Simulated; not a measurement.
# Electron bands of HgSe, by element

HgSe (space group F4̄3m, No. 216); a = 6.078 Å. Computed with PBE and spin–orbit coupling (a plane-wave cutoff of 350 eV and 12 × 12 × 12 k-points). The size of the dots shows how much of each state lies on each element, as shares of the weight projected on atoms.

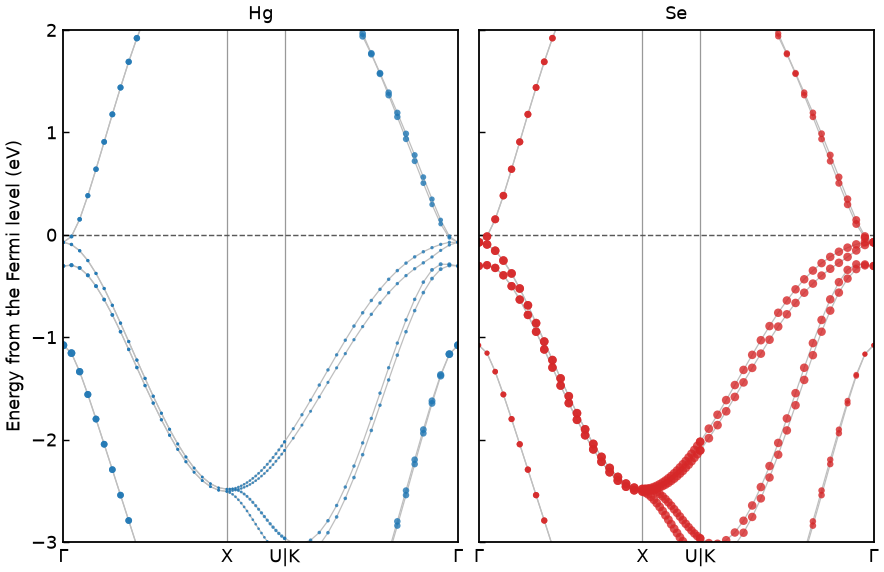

Within 0.3 eV of the Fermi level the states on these lines have 84 % of their weight on Se and 16 % on Hg.

The run (SCF and bands, PBE, spin-orbit, HgSe, 2 atoms, k-mesh 12×12×12, cutoff 350 eV) took 13 s on 4 threads of AMD EPYC 7R43 (Zen 3), shared host.
